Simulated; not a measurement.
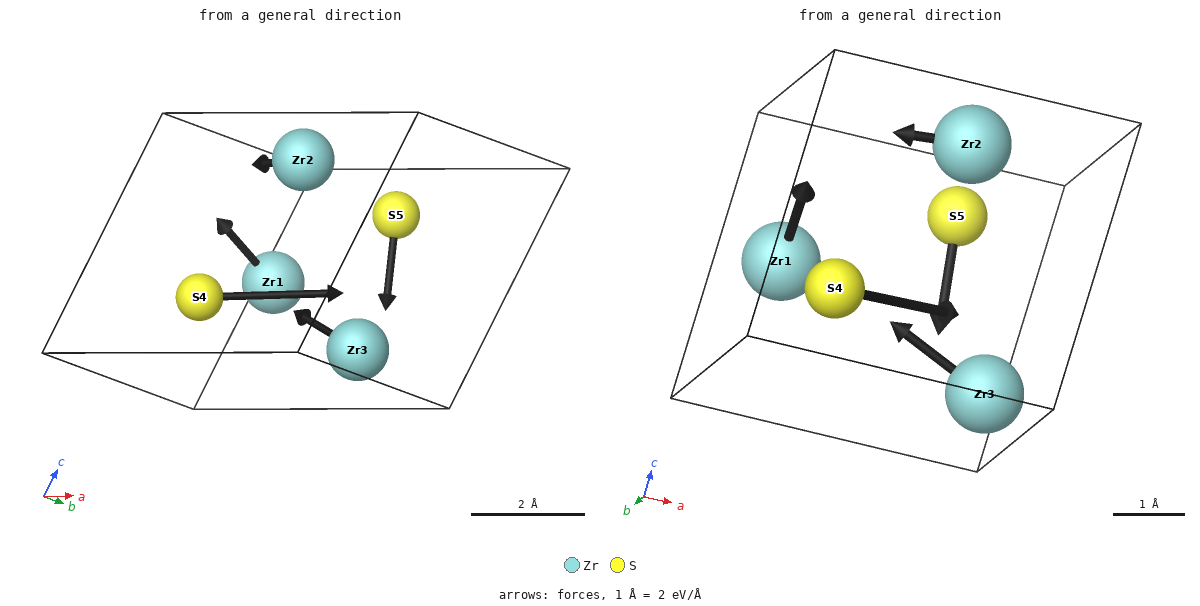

We look at a spheres-only model of the crystal from two general directions. The simulation cell is drawn as a box. The arrows are the computed forces on the atoms.

System: Zr3S2. Method used: unnamed code, DFT PBEsol, scalar-relativistic, plane waves, PAW. It ran with E_cut = 420 eV, a 12×12×12 grid in reciprocal space, Gaussian smearing of 0.15 eV, no spin polarisation.

### Is the structure at a minimum of the energy?

No. The atoms still feel forces of up to about 4.4 eV/Å, far above a usual threshold of 0.01 to 0.03 eV/Å.

### Which atom has the biggest force on it?

S4, about 4.4 eV/Å.

### How big are the forces on each element on average?

Mean magnitudes: about Zr 2.1 eV/Å, S 3.5 eV/Å.

It derives from a structure listed in the Materials Project. The cell was then strained or its atoms displaced on purpose. The program was used for an electronic-structure calculation on it.

The PBEsol single point behind this (5 atoms in its input) took 56 s of wall time on 2 threads of Intel Xeon 6975P-C (Granite Rapids), with a peak memory of 2 GiB. The host was shared with other jobs. The program was a development build.
